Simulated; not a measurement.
**CaZn: energies, forces and stress near the listed structure**

A set of self-consistent runs on CaZn under further strains and shifts, distortions that keep the symmetry, other functionals, to map its energy surface near the listed cell.

Program: an electronic-structure code. Level of theory: DFT PBE, scalar-relativistic, plane waves, PAW. These are calculated values, not measurements.

## 1. Starting point

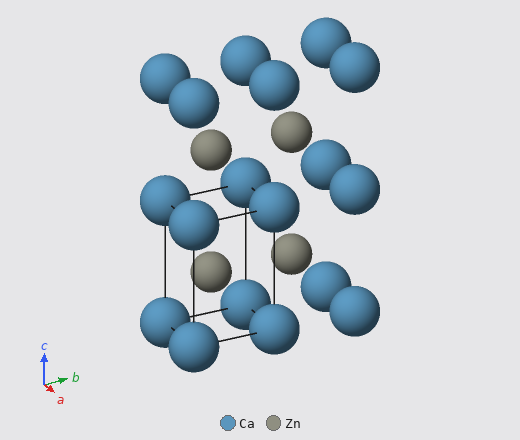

Start, viewed slightly off an axis; calcium blue, zinc grey. 1×2×2 cells are drawn. Atoms on the faces are drawn again on the opposite ones.

Coordinates:

```xyz
2
Lattice="3.9182 0.0000 0.0000 -1.9591 3.3932 0.0000 0.0000 0.0000 4.3306" Properties=species:S:1:pos:R:3 pbc="T T T"
Ca    0.0000    0.0000    0.0000
Zn    1.9591    1.1311    2.1653
```

The structure comes from the Materials Project (structure only).

## 2. A distortion that keeps the symmetry

What differs from the listed cell: strain xx, yy, zz, yz, xz, xy = -2.8, -2.8, -4.3, +0.0, +0.0, +0.0 %.

input.yaml reads:

```yaml
crystal:
  lattice:
    - [3.8088532621, 0.0, 0.0]
    - [-1.9044266311, 3.2985636843, 0.0]
    - [0.0, 0.0, 4.1448440588]
  atoms:
    - { symbol: Ca, position: [0.0, 0.0, 0.0] }
    - { symbol: Zn, position: [0.66666667, 0.33333333, 0.5] }
basis:
  ecutwfc: 420
kpoints:
  mp_grid: { grid: [12, 12, 10] }
hamiltonian:
  xc: pbe
scf:
  occupations: { method: gaussian, width: 0.1 }
output:
  forces: true
  stress: true
  eigenvalues: true
```

Output (excerpt; [...] marks lines left out):

```text
Warning: RAYON_NUM_THREADS=1 ignored (pool sized by the plan → 1); use --threads N
[...]
Pseudopotentials: kind: paw
Pseudopotential: Ca, paw, valence charge 10, recommended cutoff 420 eV (normal), Ca.paw
Pseudopotential: Zn, paw, valence charge 12, recommended cutoff 420 eV (normal), Zn.paw
Functional definition: PBE
[...]
Crystal: 2 atoms, lattice volume = 52.075 Å³
Basis set: ecut = 420 eV, 1009 PW (Γ), exchange–correlation on 54×54×60 points (8 copies of the dense FFT grid, shifted against one another)
Bands: 15, of which v1, the nominal top of the filled ones, is band 11 counted from 1 (10 counted from 0)
Symmetry: 12 space group operations
Space group: P-6m2 (ITA 187), of the structure as read, at distance tolerance 3.7e-5 Å
k-points: 114 of 1440 (time reversal used)
[...]
SCF iter   1: F=—  HF=-5135.956923 eV  |F-HF|=—  |Δ(HF+E_count)|=         —  Δρ=9.39e-4  dr2=4.54e-4  ethr=1.77e-3  ⟨swp⟩=6.2  Hψ=10123  notcnv=0
[...]
SCF iter   6: F=-5135.957311 eV  HF=-5135.957311 eV  |F-HF|=3.46e-8  |Δ(HF+E_count)|=   1.62e-7  Δρ=1.03e-5  dr2=6.64e-8  ethr=4.55e-10  ⟨swp⟩=6.0  Hψ=8473  notcnv=0
[...]
SCF converged after 6 iterations
Free energy (F): -5135.957311 eV
[...]
E sigma→0 (E₀):  -5135.954273 eV
Entropy (-TS):   -0.006076 eV (-3.038 meV/atom)
Fermi energy:    7.082062 eV
[...]
--- Forces (eV/Å), atoms counted from 1 ---
  atom   1  Ca     0.00000000    -0.00000000     0.00000000
  atom   2  Zn     0.00000000    -0.00000000     0.00000000
[...]
--- Stress (GPa, compression-positive) ---
        2.754150      -0.000000       0.000000
       -0.000000       2.754150       0.000000
        0.000000       0.000000       3.307477
  P = ⅓ Tr σ = 2.9386 GPa (29.386 kbar)
--- Band table (eV; the first three rows and the last of 114) ---
  k-point 0: bands = ["-34.1589", "-15.1961", "-15.1134", "-15.1134", "-0.1561", "-0.0664", "-0.0664", "-0.0528", "-0.0528", "0.7139", "8.0329", "9.4002", "9.4002", "9.5257", "11.3072"]
[...]
```

Wall time 7.8 s (1 thread of an x86-64 CPU, shared host); peak memory 0.43 GiB.

## 3. Another functional, on a distorted cell: r2SCAN

The change: strain xx, yy, zz, yz, xz, xy = -2.7, -2.7, +3.3, +0.0, +0.0, +0.0 %.

input.yaml reads:

```yaml
crystal:
  lattice:
    - [3.8119877983, 0.0, 0.0]
    - [-1.9059938991, 3.3012782723, 0.0]
    - [0.0, 0.0, 4.4731056612]
  atoms:
    - { symbol: Ca, position: [0.0, 0.0, 0.0] }
    - { symbol: Zn, position: [0.66666667, 0.33333333, 0.5] }
basis:
  ecutwfc: 500
kpoints:
  mp_grid: { grid: [12, 12, 10] }
hamiltonian:
  xc: r2scan
scf:
  occupations: { method: gaussian, width: 0.1 }
output:
  forces: true
  stress: true
  eigenvalues: true
```

Output (excerpt; [...] marks lines left out):

```text
Warning: RAYON_NUM_THREADS=1 ignored (pool sized by the plan → 1); use --threads N
[...]
[... 1 set-up line as earlier in the session ...]
Pseudopotential: Ca, paw, valence charge 10, recommended cutoff 500 eV (meta_gga), Ca.paw
Pseudopotential: Zn, paw, valence charge 12, recommended cutoff 500 eV (meta_gga), Zn.paw
Functional definition: r2SCAN
[...]
Crystal: 2 atoms, lattice volume = 56.291 Å³
Basis set: ecut = 500 eV, 1427 PW (Γ), exchange–correlation on 120×120×144 points (64 copies of the dense FFT grid, shifted against one another)
Bands: 15, of which v1, the nominal top of the filled ones, is band 11 counted from 1 (10 counted from 0)
[... 1 set-up line as earlier in the session ...]
Space group: P-6m2 (ITA 187), of the structure as read, at distance tolerance 3.8e-5 Å
k-points: 114 of 1440 (time reversal used)
[...]
SCF iter   1: F=—  HF=-5147.313421 eV  |F-HF|=—  |Δ(HF+E_count)|=         —  Δρ=1.21e-2  dr2=5.72e-2  dr2_τ=2.16e-3  ethr=1.77e-3  ⟨swp⟩=6.2  Hψ=10175  notcnv=0
[...]
SCF iter   7: F=-5147.332135 eV  HF=-5147.332135 eV  |F-HF|=1.41e-7  |Δ(HF+E_count)|=   7.66e-7  Δρ=9.42e-6  dr2=8.64e-8  dr2_τ=8.47e-10  ethr=4.55e-10  ⟨swp⟩=3.8  Hψ=7848  notcnv=0
[...]
SCF converged after 7 iterations
Free energy (F): -5147.332135 eV
[...]
E sigma→0 (E₀):  -5147.329493 eV
Entropy (-TS):   -0.005283 eV (-2.642 meV/atom)
Fermi energy:    6.337957 eV
[...]
--- Forces (eV/Å), atoms counted from 1 ---
  atom   1  Ca    -0.00000000     0.00000000    -0.00000000
  atom   2  Zn     0.00000000     0.00000000    -0.00000000
[...]
--- Stress (GPa, compression-positive) ---
        0.337087      -0.000000       0.000000
       -0.000000       0.337087       0.000000
        0.000000       0.000000      -2.136609
  P = ⅓ Tr σ = -0.4875 GPa (-4.875 kbar)
--- Band table (eV; the first three rows and the last of 114) ---
  k-point 0: bands = ["-36.8908", "-17.0250", "-16.9454", "-16.9454", "-1.0128", "-0.9368", "-0.9368", "-0.9155", "-0.9155", "-0.1156", "7.2025", "7.9477", "9.0747", "9.0747", "10.7905"]
[...]
```

It took 18 s on 1 thread of an x86-64 CPU, shared host; peak memory 0.59 GiB.

## 4. A change within the space group

Against the listed cell: strain xx, yy, zz, yz, xz, xy = +2.0, +2.0, +5.0, +0.0, +0.0, +0.0 %.

input.yaml reads:

```yaml
crystal:
  lattice:
    - [3.996298525, 0.0, 0.0]
    - [-1.9981492625, 3.4608960438, 0.0]
    - [0.0, 0.0, 4.5468995623]
  atoms:
    - { symbol: Ca, position: [0.0, 0.0, 0.0] }
    - { symbol: Zn, position: [0.66666667, 0.33333333, 0.5] }
basis:
  ecutwfc: 420
kpoints:
  mp_grid: { grid: [12, 12, 10] }
hamiltonian:
  xc: pbe
scf:
  occupations: { method: gaussian, width: 0.1 }
output:
  forces: true
  stress: true
  eigenvalues: true
  populations: true
```

Output (excerpt; [...] marks lines left out):

```text
Warning: RAYON_NUM_THREADS=1 ignored (pool sized by the plan → 1); use --threads N
[...]
[... 4 set-up lines as earlier in the session ...]
[...]
Crystal: 2 atoms, lattice volume = 62.887 Å³
Basis set: ecut = 420 eV, 1239 PW (Γ), exchange–correlation on 54×54×64 points (8 copies of the dense FFT grid, shifted against one another)
Bands: 15, of which v1, the nominal top of the filled ones, is band 11 counted from 1 (10 counted from 0)
[... 1 set-up line as earlier in the session ...]
Space group: P-6m2 (ITA 187), of the structure as read, at distance tolerance 4.0e-5 Å
k-points: 114 of 1440 (time reversal used)
[...]
SCF converged after 7 iterations
Free energy (F): -5135.949432 eV
[...]
E sigma→0 (E₀):  -5135.946433 eV
Entropy (-TS):   -0.005998 eV (-2.999 meV/atom)
Fermi energy:    5.441097 eV
[...]
--- Forces (eV/Å), atoms counted from 1 ---
  atom   1  Ca     0.00000000     0.00000000    -0.00000000
  atom   2  Zn     0.00000000    -0.00000000    -0.00000000
[...]
--- Stress (GPa, compression-positive) ---
       -1.853510       0.000000       0.000000
        0.000000      -1.853510       0.000000
        0.000000       0.000000      -2.969396
  P = ⅓ Tr σ = -2.2255 GPa (-22.255 kbar)
--- Band table (eV; the first three rows and the last of 114) ---
  k-point 0: bands = ["-36.3117", "-17.3098", "-17.2603", "-17.2603", "-1.5377", "-1.4917", "-1.4917", "-1.4790", "-1.4790", "-0.3133", "6.1925", "7.1155", "7.6852", "7.6852", "9.1289"]
[...]
--- Löwdin populations: 2 sites ---
  site symbol       q [e]
     0     Ca      9.3165
     1     Zn     11.7025
  spilling = 0.044588 (of n_electrons = 22.000000)
```

Run time: 9.6 s. Hardware: 1 thread of an x86-64 CPU, shared host; peak memory 0.42 GiB.

Per atom:

| atom | Löwdin electrons |
| --- | --- |
| Ca1 | 9.32 |
| Zn2 | 11.70 |

The Löwdin counts miss 0.98 of the 22 electrons, which the atomic orbitals do not span, so they are no charges.

## 5. A distortion that keeps the symmetry

What differs from the listed cell: strain xx, yy, zz, yz, xz, xy = +0.6, +0.6, -2.4, +0.0, +0.0, +0.0 %.

Edit input.yaml of step 4 so:

```diff
@@ -2,5 +2,5 @@
   lattice:
-    - [3.996298525, 0.0, 0.0]
-    - [-1.9981492625, 3.4608960438, 0.0]
-    - [0.0, 0.0, 4.5468995623]
+    - [3.9420318676, 0.0, 0.0]
+    - [-1.9710159338, 3.4138997399, 0.0]
+    - [0.0, 0.0, 4.2270826845]
   atoms:
```

Output (excerpt; [...] marks lines left out):

```text
Warning: RAYON_NUM_THREADS=1 ignored (pool sized by the plan → 1); use --threads N
[...]
[... 4 set-up lines as earlier in the session ...]
[...]
Crystal: 2 atoms, lattice volume = 56.887 Å³
Basis set: ecut = 420 eV, 1131 PW (Γ), exchange–correlation on 54×54×60 points (8 copies of the dense FFT grid, shifted against one another)
Bands: 15, of which v1, the nominal top of the filled ones, is band 11 counted from 1 (10 counted from 0)
[... 2 set-up lines as earlier in the session ...]
k-points: 114 of 1440 (time reversal used)
[...]
SCF converged after 7 iterations
Free energy (F): -5135.999172 eV
[...]
E sigma→0 (E₀):  -5135.995701 eV
Entropy (-TS):   -0.006941 eV (-3.470 meV/atom)
Fermi energy:    6.271294 eV
[...]
--- Forces (eV/Å), atoms counted from 1 ---
  atom   1  Ca    -0.00000000    -0.00000000    -0.00000000
  atom   2  Zn    -0.00000000     0.00000000    -0.00000000
[...]
--- Stress (GPa, compression-positive) ---
        0.077590       0.000000       0.000000
        0.000000       0.077590       0.000000
        0.000000       0.000000       0.209946
  P = ⅓ Tr σ = 0.1217 GPa (1.217 kbar)
--- Band table (eV; the first three rows and the last of 114) ---
  k-point 0: bands = ["-35.1984", "-16.2129", "-16.1580", "-16.1580", "-0.8551", "-0.7891", "-0.7891", "-0.7769", "-0.7769", "0.1950", "7.2762", "8.4684", "8.4684", "8.6591", "10.2387"]
[...]
--- Löwdin populations: 2 sites ---
  site symbol       q [e]
     0     Ca      9.2975
     1     Zn     11.6830
  spilling = 0.046338 (of n_electrons = 22.000000)
```

Run time: 9.1 s. Hardware: 1 thread of an x86-64 CPU, shared host; peak memory 0.43 GiB.

Site by site:

| atom | Löwdin electrons |
| --- | --- |
| Ca1 | 9.30 |
| Zn2 | 11.68 |

The Löwdin counts miss 1.02 of the 22 electrons, which the atomic orbitals do not span, so they are no charges.

## 6. A change within a subgroup

The change: strain xx, yy, zz, yz, xz, xy = +2.9, +2.9, +8.9, +0.0, +0.0, +0.0 %; atoms moved by 0.15 Å root mean square, at most 0.15 Å.

input.yaml reads:

```yaml
crystal:
  lattice:
    - [4.0299556071, 0.0, 0.0]
    - [-2.0149778036, 3.4900439319, 0.0]
    - [0.0, 0.0, 4.7140184968]
  atoms:
    - { symbol: Ca, position: [0.0, 0.0, -0.0346370088] }
    - { symbol: Zn, position: [0.66666667, 0.33333333, 0.5346370088] }
basis:
  ecutwfc: 420
kpoints:
  mp_grid: { grid: [12, 12, 8] }
hamiltonian:
  xc: pbe
scf:
  occupations: { method: gaussian, width: 0.1 }
output:
  forces: true
  stress: true
  eigenvalues: true
```

Output (excerpt; [...] marks lines left out):

```text
Warning: RAYON_NUM_THREADS=1 ignored (pool sized by the plan → 1); use --threads N
[...]
[... 4 set-up lines as earlier in the session ...]
[...]
Crystal: 2 atoms, lattice volume = 66.301 Å³
Basis set: ecut = 420 eV, 1323 PW (Γ), exchange–correlation on 54×54×64 points (8 copies of the dense FFT grid, shifted against one another)
Bands: 15, of which v1, the nominal top of the filled ones, is band 11 counted from 1 (10 counted from 0)
Symmetry: 6 space group operations
Space group: P3m1 (ITA 156), of the structure as read, at distance tolerance 4.0e-5 Å
k-points: 131 of 1152 (time reversal used)
[...]
SCF iter   1: F=—  HF=-5135.802186 eV  |F-HF|=—  |Δ(HF+E_count)|=         —  Δρ=1.38e-3  dr2=2.75e-3  ethr=1.77e-3  ⟨swp⟩=6.1  Hψ=11596  notcnv=0
[...]
SCF iter   7: F=-5135.802030 eV  HF=-5135.802030 eV  |F-HF|=1.25e-8  |Δ(HF+E_count)|=   7.94e-8  Δρ=6.19e-6  dr2=4.85e-8  ethr=4.55e-10  ⟨swp⟩=5.0  Hψ=9181  notcnv=0
[...]
SCF converged after 7 iterations
Free energy (F): -5135.802030 eV
[...]
E sigma→0 (E₀):  -5135.798176 eV
Entropy (-TS):   -0.007707 eV (-3.853 meV/atom)
Fermi energy:    5.030309 eV
[...]
--- Forces (eV/Å), atoms counted from 1 ---
  atom   1  Ca     0.00000000     0.00000000     0.49521569
  atom   2  Zn    -0.00000000    -0.00000000    -0.49517301
[...]
--- Stress (GPa, compression-positive) ---
       -1.920409      -0.000000       0.000000
       -0.000000      -1.920409       0.000000
        0.000000       0.000000      -3.362128
  P = ⅓ Tr σ = -2.4010 GPa (-24.010 kbar)
--- Band table (eV; the first three rows and the last of 131) ---
  k-point 0: bands = ["-36.8326", "-17.8302", "-17.7819", "-17.7819", "-1.9525", "-1.9224", "-1.9224", "-1.9013", "-1.9013", "-0.5732", "5.5055", "6.6261", "7.2215", "7.2215", "8.5693"]
[...]
```

Run time: 10 s. Hardware: 1 thread of an x86-64 CPU, shared host; peak memory 0.47 GiB.

## 7. A distortion that keeps the symmetry

Against the listed cell: strain xx, yy, zz, yz, xz, xy = +1.1, +1.1, +2.6, +0.0, +0.0, +0.0 %.

input.yaml reads:

```yaml
crystal:
  lattice:
    - [3.9615443552, 0.0, 0.0]
    - [-1.9807721776, 3.4307980499, 0.0]
    - [0.0, 0.0, 4.443527472]
  atoms:
    - { symbol: Ca, position: [0.0, 0.0, 0.0] }
    - { symbol: Zn, position: [0.66666667, 0.33333333, 0.5] }
basis:
  ecutwfc: 420
kpoints:
  mp_grid: { grid: [12, 12, 10] }
hamiltonian:
  xc: pbe
scf:
  occupations: { method: gaussian, width: 0.1 }
output:
  forces: true
  stress: true
  eigenvalues: true
```

Output (excerpt; [...] marks lines left out):

```text
Warning: RAYON_NUM_THREADS=1 ignored (pool sized by the plan → 1); use --threads N
[...]
[... 4 set-up lines as earlier in the session ...]
[...]
Crystal: 2 atoms, lattice volume = 60.393 Å³
Basis set: ecut = 420 eV, 1167 PW (Γ), exchange–correlation on 54×54×60 points (8 copies of the dense FFT grid, shifted against one another)
Bands: 15, of which v1, the nominal top of the filled ones, is band 11 counted from 1 (10 counted from 0)
[... 1 set-up line as earlier in the session ...]
Space group: P-6m2 (ITA 187), of the structure as read, at distance tolerance 3.9e-5 Å
k-points: 114 of 1440 (time reversal used)
[...]
SCF iter   1: F=—  HF=-5135.981265 eV  |F-HF|=—  |Δ(HF+E_count)|=         —  Δρ=9.79e-4  dr2=6.86e-4  ethr=1.77e-3  ⟨swp⟩=6.2  Hψ=10113  notcnv=0
[...]
SCF iter   7: F=-5135.981535 eV  HF=-5135.981535 eV  |F-HF|=1.89e-9  |Δ(HF+E_count)|=   1.03e-7  Δρ=2.75e-6  dr2=3.96e-9  ethr=4.55e-10  ⟨swp⟩=5.1  Hψ=7826  notcnv=0
[...]
SCF converged after 7 iterations
Free energy (F): -5135.981535 eV
[...]
E sigma→0 (E₀):  -5135.978713 eV
Entropy (-TS):   -0.005646 eV (-2.823 meV/atom)
Fermi energy:    5.772350 eV
[...]
--- Forces (eV/Å), atoms counted from 1 ---
  atom   1  Ca     0.00000000    -0.00000000     0.00000000
  atom   2  Zn    -0.00000000     0.00000000     0.00000000
[...]
--- Stress (GPa, compression-positive) ---
       -1.191008       0.000000       0.000000
        0.000000      -1.191008       0.000000
        0.000000       0.000000      -1.914382
  P = ⅓ Tr σ = -1.4321 GPa (-14.321 kbar)
--- Band table (eV; the first three rows and the last of 114) ---
  k-point 0: bands = ["-35.8730", "-16.8782", "-16.8241", "-16.8241", "-1.2596", "-1.2062", "-1.2062", "-1.1936", "-1.1936", "-0.1150", "6.5901", "7.6270", "8.0238", "8.0238", "9.5676"]
[...]
```

Wall time 7.7 s (1 thread of an x86-64 CPU, shared host); peak memory 0.44 GiB.

## 8. A distortion that keeps the symmetry

Against the listed cell: strain xx, yy, zz, yz, xz, xy = +0.4, +0.4, +3.4, +0.0, +0.0, +0.0 %.

Edit input.yaml of step 7 so:

```diff
@@ -2,5 +2,5 @@
   lattice:
-    - [3.9615443552, 0.0, 0.0]
-    - [-1.9807721776, 3.4307980499, 0.0]
-    - [0.0, 0.0, 4.443527472]
+    - [3.9337253467, 0.0, 0.0]
+    - [-1.9668626734, 3.4067060818, 0.0]
+    - [0.0, 0.0, 4.4777394332]
   atoms:
```

Output (excerpt; [...] marks lines left out):

```text
Warning: RAYON_NUM_THREADS=1 ignored (pool sized by the plan → 1); use --threads N
[...]
[... 4 set-up lines as earlier in the session ...]
[...]
Crystal: 2 atoms, lattice volume = 60.006 Å³
Basis set: ecut = 420 eV, 1179 PW (Γ), exchange–correlation on 54×54×60 points (8 copies of the dense FFT grid, shifted against one another)
Bands: 15, of which v1, the nominal top of the filled ones, is band 11 counted from 1 (10 counted from 0)
[... 2 set-up lines as earlier in the session ...]
k-points: 114 of 1440 (time reversal used)
[...]
SCF iter   1: F=—  HF=-5135.981422 eV  |F-HF|=—  |Δ(HF+E_count)|=         —  Δρ=1.03e-3  dr2=8.16e-4  ethr=1.77e-3  ⟨swp⟩=6.2  Hψ=10127  notcnv=0
[...]
SCF iter   7: F=-5135.981670 eV  HF=-5135.981670 eV  |F-HF|=1.62e-9  |Δ(HF+E_count)|=   1.60e-7  Δρ=3.10e-6  dr2=4.92e-9  ethr=4.55e-10  ⟨swp⟩=3.2  Hψ=6801  notcnv=0
[...]
SCF converged after 7 iterations
Free energy (F): -5135.981670 eV
[...]
E sigma→0 (E₀):  -5135.978841 eV
Entropy (-TS):   -0.005658 eV (-2.829 meV/atom)
Fermi energy:    5.821253 eV
[...]
--- Forces (eV/Å), atoms counted from 1 ---
  atom   1  Ca     0.00000000    -0.00000000     0.00000000
  atom   2  Zn     0.00000000    -0.00000000     0.00000000
[...]
--- Stress (GPa, compression-positive) ---
       -0.996629       0.000000      -0.000000
        0.000000      -0.996629       0.000000
       -0.000000       0.000000      -2.013313
  P = ⅓ Tr σ = -1.3355 GPa (-13.355 kbar)
--- Band table (eV; the first three rows and the last of 114) ---
  k-point 0: bands = ["-35.8033", "-16.8108", "-16.7518", "-16.7518", "-1.2017", "-1.1460", "-1.1460", "-1.1331", "-1.1331", "-0.0796", "6.5833", "7.5659", "8.1207", "8.1207", "9.6459"]
[...]
```

Run time: 7.4 s. Hardware: 1 thread of an x86-64 CPU, shared host; peak memory 0.44 GiB.

## 9. Another functional, on a distorted cell: PBEsol

Against the listed cell: strain xx, yy, zz, yz, xz, xy = -0.2, -0.2, -0.2, +0.0, +0.0, +0.0 %.

Edit input.yaml of step 8 so:

```diff
@@ -2,5 +2,5 @@
   lattice:
-    - [3.9337253467, 0.0, 0.0]
-    - [-1.9668626734, 3.4067060818, 0.0]
-    - [0.0, 0.0, 4.4777394332]
+    - [3.9114309582, 0.0, 0.0]
+    - [-1.9557154791, 3.387398575, 0.0]
+    - [0.0, 0.0, 4.3231793198]
   atoms:
@@ -13,3 +13,3 @@
 hamiltonian:
-  xc: pbe
+  xc: pbesol
 scf:
@@ -20 +20,2 @@
   eigenvalues: true
+  populations: true
```

Output (excerpt; [...] marks lines left out):

```text
Warning: RAYON_NUM_THREADS=1 ignored (pool sized by the plan → 1); use --threads N
[...]
[... 3 set-up lines as earlier in the session ...]
Functional definition: PBEsol
[...]
Crystal: 2 atoms, lattice volume = 57.280 Å³
Basis set: ecut = 420 eV, 1143 PW (Γ), exchange–correlation on 54×54×60 points (8 copies of the dense FFT grid, shifted against one another)
Bands: 15, of which v1, the nominal top of the filled ones, is band 11 counted from 1 (10 counted from 0)
[... 2 set-up lines as earlier in the session ...]
k-points: 114 of 1440 (time reversal used)
[...]
SCF converged after 6 iterations
Free energy (F): -5074.603771 eV
[...]
E sigma→0 (E₀):  -5074.600946 eV
Entropy (-TS):   -0.005651 eV (-2.825 meV/atom)
Fermi energy:    6.087534 eV
[...]
--- Forces (eV/Å), atoms counted from 1 ---
  atom   1  Ca     0.00000000     0.00000000     0.00000000
  atom   2  Zn     0.00000000    -0.00000000    -0.00000000
[...]
--- Stress (GPa, compression-positive) ---
       -1.508862       0.000000       0.000000
        0.000000      -1.508862      -0.000000
        0.000000      -0.000000      -1.989125
  P = ⅓ Tr σ = -1.6689 GPa (-16.689 kbar)
--- Band table (eV; the first three rows and the last of 114) ---
  k-point 0: bands = ["-35.1976", "-16.2915", "-16.2303", "-16.2303", "-0.9984", "-0.9313", "-0.9313", "-0.9211", "-0.9211", "0.0269", "6.9792", "8.1655", "8.3694", "8.3694", "10.0592"]
[...]
--- Löwdin populations: 2 sites ---
  site symbol       q [e]
     0     Ca      9.3089
     1     Zn     11.6862
  spilling = 0.045677 (of n_electrons = 22.000000)
```

Wall time 8.4 s (1 thread of an x86-64 CPU, shared host); peak memory 0.43 GiB.

By site:

| atom | Löwdin electrons |
| --- | --- |
| Ca1 | 9.31 |
| Zn2 | 11.69 |

The Löwdin counts miss 1.01 of the 22 electrons, which the atomic orbitals do not span, so they are no charges.

## 10. Summary of results

```
step                                             case  energy (meV/atom)  pressure (GPa)  largest force (eV/Å)  gap on the mesh (eV)
   2             a distortion that keeps the symmetry               +0.0             2.9                  0.00                  0.00
   3  another functional, on a distorted cell: r2SCAN                n/a            -0.5                  0.00                  0.00
   4                  a change within the space group               +3.9            -2.2                  0.00                  0.00
   5             a distortion that keeps the symmetry              -20.7             0.1                  0.00                  0.00
   6                       a change within a subgroup             +78.0*            -2.4                  0.50                  0.00
   7             a distortion that keeps the symmetry              -12.2            -1.4                  0.00                  0.00
   8             a distortion that keeps the symmetry              -12.3            -1.3                  0.00                  0.00
   9  another functional, on a distorted cell: PBEsol                n/a            -1.7                  0.00                  0.00
```

Energies are counted from step 2, with the smearing taken to zero; a star marks another k mesh, which can shift energies by itself, so starred rows don't rank against the others. Other atoms or functionals have another zero of energy (n/a). A gap of 0.00 means none on the mesh at this level.

In words: Among the distorted cells of the listed formula and level the largest force, 0.50 eV/Å, comes in step 6, shared by 2 atoms. The pressure is 2.9 GPa in the smallest cell and -2.4 GPa in the largest; between them shape and moved atoms count too. The distorted cells of the listed formula and level show no gap on the mesh.
